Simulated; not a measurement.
## C2H7InSi: molecular dynamics

- system: C2H7InSi
- method: RKS PBE/def2-SVP

The geometry comes from this level: PBE0-D4/def2-TZVP. Figures and captions count atoms from 1; the log counts them from 0 in places.

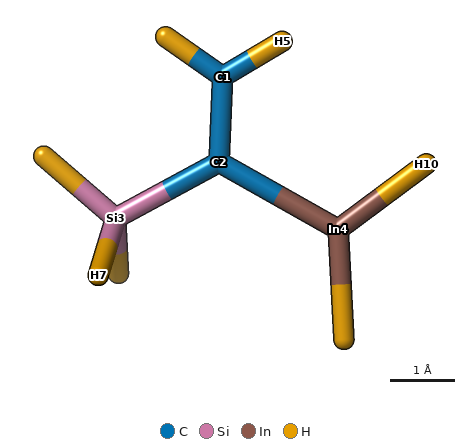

*The structure as given in the input (stick view, seen on its broad side; atoms are numbered from 1 in the order of the input). Sticks mark near contacts.*

Bond lengths as drawn: C–C 1.34 Å, C–H 1.09 Å, C–In 2.15 Å, C–Si 1.85 Å, H–In 1.72 to 1.73 Å and H–Si 1.49 Å.

### The input
```yaml
crystal:
  periodic: [false, false, false]
  atoms:
    - {symbol: C, position_ang: [-0.546976, 1.507503, 0.134119]}
    - {symbol: C, position_ang: [-0.086094, 0.259714, -0.009631]}
    - {symbol: Si, position_ang: [-0.043271, -0.906866, 1.431880]}
    - {symbol: In, position_ang: [0.589314, -0.303143, -1.974620]}
    - {symbol: H, position_ang: [-0.588594, 2.223871, -0.686817]}
    - {symbol: H, position_ang: [-0.912722, 1.888432, 1.090166]}
    - {symbol: H, position_ang: [1.351229, -1.366141, 1.683924]}
    - {symbol: H, position_ang: [-0.857239, -2.119845, 1.140078]}
    - {symbol: H, position_ang: [-0.569184, -0.256461, 2.666482]}
    - {symbol: H, position_ang: [0.461311, 0.948752, -3.159210]}
    - {symbol: H, position_ang: [1.202234, -1.875805, -2.316370]}
basis:
  gaussian: {orbitals: def2-SVP}
hamiltonian: {xc: {name: PBE}}
md: {timestep: 0.5 fs, n_steps: 20, ensemble: nvt_langevin, temperature: 500, initial_velocities: maxwell_boltzmann, friction: 0.01, seed: 237}
```

Run on 4 threads of Arm Neoverse V2, 23 GiB of memory available, shared host.

Run as:
```bash
dft run in.yaml --threads 4 --pin off --events-out ev --progress --plain --max-ram 10444MiB
```

### What the program printed
```
Functional definition: PBE
  name "PBE"
  cite "Perdew, Burke & Ernzerhof, Phys. Rev. Lett. 77, 3865 (1996) doi:10.1103/PhysRevLett.77.3865"
  parent pbe
  parameter kappa = 0.804
  parameter beta = 0.06672455060314922
  exchange = pbe_x(kappa = kappa, mu = beta*pi^2/3)
  correlation = pbe_c(beta = beta)
1234 factors; their error is unknown
mean field evaluation 1: about -15217.2962 eV, gradient 5.5e1 eV
mean field evaluation 2: about -15164.7841 eV, gradient 1.2e2 eV
mean field evaluation 4: about -15225.9921 eV, gradient 7.7e0 eV
mean field evaluation 8: about -15226.1949 eV, gradient 2.4e-1 eV
mean field evaluation 16: about -15226.1372 eV, gradient 2.1e-4 eV
mean field -15226.13717245 eV, -559.5502204410 hartree, gradient 1.7e-5 eV, S^2 0.000000; 0 other end points of the search recorded, 0 dependent functions left out
the calculation of the forces begins
reference -15226.13722332 eV, -559.5502223105 hartree; 27, 27 occupied and 80, 80 virtual orbitals, 1234 factors
md step     0: t =     0.00 fs  T =   454.5 K  F+E_penalty+E_count = -15226.13717245 eV  E_kin = 0.646300 eV  (28 SCF iters)
these checks for a lower state are left out or cut short: starts, cluster_reference, orbital_swaps, neighbouring_geometries, increment
1234 factors; their error is unknown
mean field -15226.11485909 eV, -559.5494004401 hartree, gradient 1.3e-5 eV, S^2 0.000000; 0 other end points of the search recorded, 0 dependent functions left out
[... from here on the field's lines of each further geometry are left out, up to the last ...]
md step     1: t =     0.50 fs  T =   427.7 K  F+E_penalty+E_count = -15226.11485909 eV  E_kin = 0.608197 eV  (31 SCF iters)
md step     2: t =     1.00 fs  T =   406.5 K  F+E_penalty+E_count = -15226.05844203 eV  E_kin = 0.577927 eV  (31 SCF iters)
md step     3: t =     1.50 fs  T =   367.8 K  F+E_penalty+E_count = -15225.98765685 eV  E_kin = 0.523009 eV  (31 SCF iters)
md step     4: t =     2.00 fs  T =   344.8 K  F+E_penalty+E_count = -15225.93420627 eV  E_kin = 0.490207 eV  (31 SCF iters)
md step     5: t =     2.50 fs  T =   341.5 K  F+E_penalty+E_count = -15225.91377410 eV  E_kin = 0.485496 eV  (30 SCF iters)
md step     6: t =     3.00 fs  T =   346.5 K  F+E_penalty+E_count = -15225.92016280 eV  E_kin = 0.492631 eV  (31 SCF iters)
md step     7: t =     3.50 fs  T =   357.6 K  F+E_penalty+E_count = -15225.93787692 eV  E_kin = 0.508457 eV  (31 SCF iters)
md step     8: t =     4.00 fs  T =   381.9 K  F+E_penalty+E_count = -15225.94844892 eV  E_kin = 0.543075 eV  (31 SCF iters)
md step     9: t =     4.50 fs  T =   383.6 K  F+E_penalty+E_count = -15225.93854883 eV  E_kin = 0.545456 eV  (31 SCF iters)
md step    10: t =     5.00 fs  T =   369.8 K  F+E_penalty+E_count = -15225.90497970 eV  E_kin = 0.525821 eV  (32 SCF iters)
md step    11: t =     5.50 fs  T =   344.8 K  F+E_penalty+E_count = -15225.85240039 eV  E_kin = 0.490293 eV  (32 SCF iters)
md step    12: t =     6.00 fs  T =   314.8 K  F+E_penalty+E_count = -15225.79122767 eV  E_kin = 0.447672 eV  (32 SCF iters)
md step    13: t =     6.50 fs  T =   264.2 K  F+E_penalty+E_count = -15225.73262098 eV  E_kin = 0.375671 eV  (31 SCF iters)
md step    14: t =     7.00 fs  T =   244.1 K  F+E_penalty+E_count = -15225.69045456 eV  E_kin = 0.347139 eV  (31 SCF iters)
md step    15: t =     7.50 fs  T =   209.4 K  F+E_penalty+E_count = -15225.66911887 eV  E_kin = 0.297672 eV  (31 SCF iters)
md step    16: t =     8.00 fs  T =   218.9 K  F+E_penalty+E_count = -15225.67084166 eV  E_kin = 0.311181 eV  (30 SCF iters)
md step    17: t =     8.50 fs  T =   234.3 K  F+E_penalty+E_count = -15225.69742168 eV  E_kin = 0.333130 eV  (32 SCF iters)
md step    18: t =     9.00 fs  T =   260.9 K  F+E_penalty+E_count = -15225.74385031 eV  E_kin = 0.370973 eV  (28 SCF iters)
md step    19: t =     9.50 fs  T =   286.8 K  F+E_penalty+E_count = -15225.80013654 eV  E_kin = 0.407720 eV  (31 SCF iters)
the calculation of the forces begins
reference -15225.85716859 eV, -559.5399304889 hartree; 27, 27 occupied and 80, 80 virtual orbitals, 1234 factors
1234 factors; their error is unknown
mean field evaluation 192: about -15225.8571 eV, gradient 3.1e-2 eV
mean field -15225.85711732 eV, -559.5399286049 hartree, gradient 1.6e-5 eV, S^2 0.000000; 1 other end points of the search recorded, 0 dependent functions left out
the calculation of the forces begins
reference -15225.85716859 eV, -559.5399304889 hartree; 27, 27 occupied and 80, 80 virtual orbitals, 1234 factors
md step    20: t =    10.00 fs  T =   314.5 K  F+E_penalty+E_count = -15225.85711732 eV  E_kin = 0.447194 eV  (28 SCF iters)
```

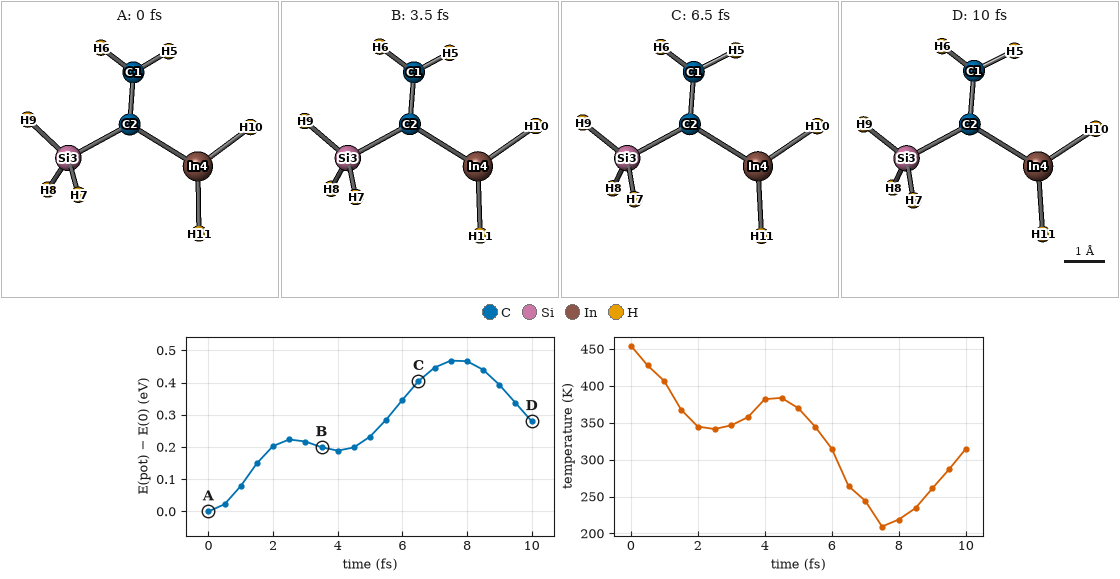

*Frames of the molecular dynamics (ball-and-stick, seen at a tilt) above the curves, on which the letters mark them.*

The trajectory kept here has 21 frames over 10 fs. The temperature starts at 455 K, ranges from 209 to 455 K and averages 278 K over the second half. The potential energy ends 0.280 eV above its first value. After an unweighted best fit of the last frame on the first, the root-mean-square displacement is 0.14 Å.

```
Total energy: -15225.85716859 eV, -559.5399304889 hartree
Atom 0 at    -0.569603     1.554725     0.080512 Å, force     1.796367     0.082292    -1.339731 eV/Å
Atom 1 at    -0.088389     0.272390    -0.023207 Å, force    -0.090089     0.833135     0.851883 eV/Å
Atom 2 at    -0.066805    -0.908832     1.479066 Å, force    -0.051486    -0.828739    -0.974357 eV/Å
Atom 3 at     0.597059    -0.309389    -1.983976 Å, force     0.018682    -0.103799    -0.948137 eV/Å
Atom 4 at    -0.324708     2.351165    -0.724086 Å, force    -0.855650    -1.021321     0.757578 eV/Å
Atom 5 at    -0.921242     1.951416     1.026989 Å, force    -0.462152     0.330232     0.619714 eV/Å
Atom 6 at     1.301592    -1.556478     1.775632 Å, force    -0.395415     0.330220    -0.338644 eV/Å
Atom 7 at    -0.988445    -2.033868     0.958866 Å, force     0.273783     0.210888     0.587531 eV/Å
Atom 8 at    -0.490733    -0.342020     2.797454 Å, force    -0.269555     0.201095     0.020397 eV/Å
Atom 9 at     0.533785     0.929672    -3.312264 Å, force     0.048110    -0.264289     0.532859 eV/Å
Atom 10 at     1.015624    -1.947699    -2.533078 Å, force    -0.012595     0.230287     0.230908 eV/Å
Dipole moment:     0.017135     0.191520     0.136147 e Å
```

### Trajectory as extended XYZ (Å, eV, eV/Å), 9 of the 21 frames kept, from step=0 to step=20
```
11
Properties=species:S:1:pos:R:3:forces:R:3 step=0 time_fs=0.0 energy=-15226.13717 temperature=454.5
C    -0.5470    1.5075    0.1341   -0.1616   0.4641   0.0151
C    -0.0861    0.2597   -0.0096    0.2227  -0.6116  -0.0565
Si   -0.0433   -0.9069    1.4319    0.0240  -0.0994   0.0395
In    0.5893   -0.3031   -1.9746    0.0602  -0.0741  -0.1413
H    -0.5886    2.2239   -0.6868   -0.0292   0.4111  -0.4505
H    -0.9127    1.8884    1.0902   -0.2067   0.2280   0.5231
H     1.3512   -1.3661    1.6839    0.3030  -0.1141   0.0757
H    -0.8572   -2.1198    1.1401   -0.1775  -0.2781  -0.0427
H    -0.5692   -0.2565    2.6665   -0.1129   0.1335   0.2736
H     0.4613    0.9488   -3.1592   -0.0188   0.1830  -0.1745
H     1.2022   -1.8758   -2.3164    0.0969  -0.2423  -0.0616
11
Properties=species:S:1:pos:R:3:forces:R:3 step=2 time_fs=1.0 energy=-15226.05844 temperature=406.5
C    -0.5474    1.5105    0.1225   -0.3017  -0.5245   2.3303
C    -0.0873    0.2635   -0.0128    0.2821  -0.7867   0.1141
Si   -0.0459   -0.9078    1.4358    0.0447   0.1503   0.1343
In    0.5900   -0.3035   -1.9744    0.1054  -0.0184  -0.4861
H    -0.5522    2.2001   -0.6540   -0.1222   1.8100  -2.0306
H    -0.9135    1.8970    1.1045    0.0202  -0.0369  -0.1966
H     1.3402   -1.3904    1.6954    0.3050  -0.0842   0.0283
H    -0.8602   -2.1020    1.1194   -0.2994  -0.4278  -0.0352
H    -0.5551   -0.2640    2.6974   -0.0703   0.0515   0.0363
H     0.4666    0.9628   -3.2002    0.0147  -0.1003   0.1149
H     1.1935   -1.8968   -2.3405    0.0215  -0.0330  -0.0097
11
Properties=species:S:1:pos:R:3:forces:R:3 step=5 time_fs=2.5 energy=-15225.91377 temperature=341.5
C    -0.5486    1.5143    0.1093   -0.5264  -0.8495   3.8241
C    -0.0900    0.2687   -0.0173    0.3844  -0.9809   0.3299
Si   -0.0479   -0.9076    1.4412    0.0742   0.3017   0.2857
In    0.5913   -0.3041   -1.9747    0.1450   0.0773  -0.9338
H    -0.4982    2.1983   -0.6420   -0.0990   2.5545  -2.7926
H    -0.9167    1.9093    1.1191    0.2220  -0.2719  -0.9165
H     1.3289   -1.4295    1.7155    0.2150   0.0009  -0.0665
H    -0.8657   -2.0801    1.0793   -0.3867  -0.5106   0.0230
H    -0.5313   -0.2754    2.7447   -0.0264  -0.0661  -0.3182
H     0.4738    0.9861   -3.2637    0.0516  -0.4548   0.5082
H     1.1758   -1.9238   -2.3736   -0.0536   0.1994   0.0568
11
Properties=species:S:1:pos:R:3:forces:R:3 step=8 time_fs=4.0 energy=-15225.94845 temperature=381.9
C    -0.5504    1.5167    0.1018   -0.3070   1.0784   2.0382
C    -0.0914    0.2727   -0.0214    0.4597  -1.0806   0.4953
Si   -0.0500   -0.9073    1.4476    0.1101   0.1846   0.3682
In    0.5925   -0.3045   -1.9757    0.1676   0.0893  -1.2523
H    -0.4451    2.2482   -0.6820   -0.3043   0.7450  -0.7962
H    -0.9142    1.9175    1.1184    0.2298  -0.3002  -1.1035
H     1.3291   -1.4608    1.7388   -0.0221   0.1191  -0.1821
H    -0.8805   -2.0672    1.0370   -0.2999  -0.3884   0.1502
H    -0.5125   -0.2864    2.7876   -0.0046  -0.1582  -0.6200
H     0.4805    1.0052   -3.3157    0.0725  -0.6706   0.7803
H     1.1512   -1.9483   -2.4087   -0.1018   0.3815   0.1218
11
Properties=species:S:1:pos:R:3:forces:R:3 step=10 time_fs=5.0 energy=-15225.90498 temperature=369.8
C    -0.5529    1.5194    0.0990    0.1705   2.0349   0.4732
C    -0.0911    0.2730   -0.0235    0.4225  -0.8942   0.5796
Si   -0.0522   -0.9075    1.4525    0.1598  -0.0482   0.3492
In    0.5935   -0.3048   -1.9767    0.1707   0.0539  -1.3700
H    -0.4086    2.2939   -0.7194   -0.5619  -0.5327   0.5463
H    -0.9082    1.9174    1.1058    0.1048  -0.1663  -0.8696
H     1.3359   -1.4820    1.7511   -0.2659   0.2239  -0.2627
H    -0.8985   -2.0619    1.0098   -0.1607  -0.2224   0.2693
H    -0.5033   -0.2965    2.8110   -0.0014  -0.1863  -0.7499
H     0.4854    1.0075   -3.3375    0.0773  -0.7183   0.8708
H     1.1331   -1.9590   -2.4348   -0.1158   0.4558   0.1637
11
Properties=species:S:1:pos:R:3:forces:R:3 step=12 time_fs=6.0 energy=-15225.79123 temperature=314.8
C    -0.5562    1.5232    0.0968    0.7254   2.3626  -0.7899
C    -0.0911    0.2721   -0.0253    0.3388  -0.5710   0.6617
Si   -0.0551   -0.9075    1.4576    0.1953  -0.3000   0.2575
In    0.5942   -0.3052   -1.9778    0.1502   0.0245  -1.4222
H    -0.3741    2.3367   -0.7519   -0.8014  -1.3774   1.3892
H    -0.9036    1.9185    1.0870   -0.0700   0.0208  -0.4559
H     1.3411   -1.5031    1.7609   -0.4744   0.3206  -0.3278
H    -0.9179   -2.0577    0.9871   -0.0221  -0.0643   0.3841
H    -0.4965   -0.3073    2.8269   -0.0139  -0.1809  -0.7980
H     0.4882    1.0052   -3.3471    0.0823  -0.7183   0.9050
H     1.1094   -1.9648   -2.4605   -0.1104   0.4833   0.1963
11
Properties=species:S:1:pos:R:3:forces:R:3 step=15 time_fs=7.5 energy=-15225.66912 temperature=209.4
C    -0.5619    1.5328    0.0926    1.4942   1.8904  -1.9625
C    -0.0908    0.2703   -0.0262    0.1610   0.0554   0.7594
Si   -0.0594   -0.9075    1.4657    0.1759  -0.6187  -0.0696
In    0.5952   -0.3062   -1.9801    0.1154  -0.0246  -1.3705
H    -0.3323    2.3752   -0.7734   -1.0347  -1.8601   1.8099
H    -0.9036    1.9235    1.0567   -0.3423   0.3138   0.2588
H     1.3372   -1.5321    1.7705   -0.6116   0.4020  -0.3807
H    -0.9475   -2.0488    0.9643    0.1392   0.1034   0.5162
H    -0.4865   -0.3233    2.8304   -0.0843  -0.0900  -0.6496
H     0.5011    0.9870   -3.3457    0.0751  -0.6277   0.8576
H     1.0752   -1.9647   -2.4948   -0.0879   0.4560   0.2308
11
Properties=species:S:1:pos:R:3:forces:R:3 step=18 time_fs=9.0 energy=-15225.74385 temperature=260.9
C    -0.5678    1.5454    0.0864    1.9067   0.9064  -2.1350
C    -0.0896    0.2710   -0.0249   -0.0012   0.5663   0.8307
Si   -0.0636   -0.9083    1.4737    0.0663  -0.8308  -0.6014
In    0.5963   -0.3077   -1.9825    0.0634  -0.0870  -1.1564
H    -0.3181    2.3709   -0.7533   -1.0348  -1.6118   1.4475
H    -0.9112    1.9376    1.0323   -0.5186   0.4461   0.7452
H     1.3207   -1.5516    1.7760   -0.5600   0.3968  -0.3797
H    -0.9756   -2.0412    0.9559    0.2615   0.2146   0.5906
H    -0.4852   -0.3369    2.8131   -0.1950   0.0785  -0.2723
H     0.5187    0.9515   -3.3300    0.0597  -0.4289   0.6901
H     1.0406   -1.9574   -2.5182   -0.0481   0.3499   0.2407
11
Properties=species:S:1:pos:R:3:forces:R:3 step=20 time_fs=10.0 energy=-15225.85712 temperature=314.5
C    -0.5696    1.5547    0.0805    1.7964   0.0823  -1.3397
C    -0.0884    0.2724   -0.0232   -0.0901   0.8331   0.8519
Si   -0.0668   -0.9088    1.4791   -0.0515  -0.8287  -0.9744
In    0.5971   -0.3094   -1.9840    0.0187  -0.1038  -0.9481
H    -0.3247    2.3512   -0.7241   -0.8557  -1.0213   0.7576
H    -0.9212    1.9514    1.0270   -0.4622   0.3302   0.6197
H     1.3016   -1.5565    1.7756   -0.3954   0.3302  -0.3386
H    -0.9884   -2.0339    0.9589    0.2738   0.2109   0.5875
H    -0.4907   -0.3420    2.7975   -0.2696   0.2011   0.0204
H     0.5338    0.9297   -3.3123    0.0481  -0.2643   0.5329
H     1.0156   -1.9477   -2.5331   -0.0126   0.2303   0.2309
```

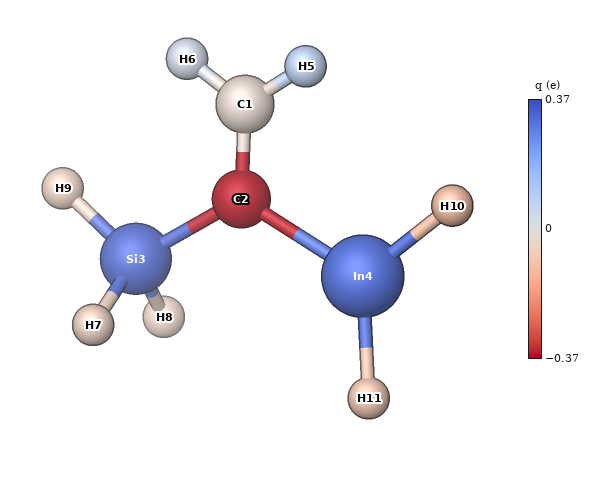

*Mulliken charges, as the colour of each atom (ball-and-stick view, seen at a tilt; atoms are numbered from 1 in the order of the input).*

By element: C −0.35 to −0.03, Si +0.33, In +0.30 and H −0.09 to +0.07 e.

### Key numbers

```json
{"quantity": "outcome", "value": "finished"}
{"quantity": "mean temperature over the second half", "value": "278 K"}
{"quantity": "trajectory", "value": "20 steps, 10 fs"}
{"quantity": "ensemble", "value": "nvt_langevin"}
{"quantity": "temperature in the input", "value": "500 K"}
{"quantity": "time step", "value": "0.5 fs"}
{"quantity": "potential energy (last step)", "value": "−15225.8572 eV"}
{"quantity": "SCF solution under orbital rotations (last step)", "value": "stable"}
{"quantity": "largest force (length of the vector) (last step)", "value": "2.242 eV/Å"}
{"quantity": "dipole moment (last step)", "value": "1.13 D"}
{"quantity": "wall time", "value": "21 s (CPU time 76 s)"}
{"quantity": "peak memory", "value": "0.15 GiB"}
```

### Remarks

So short a trajectory is not equilibrated. The logged temperature at the start can lie below the typed one, since it is counted over all degrees of freedom. The mean temperature stays far from the 500 K of the thermostat over the second half: the run isn't equilibrated.
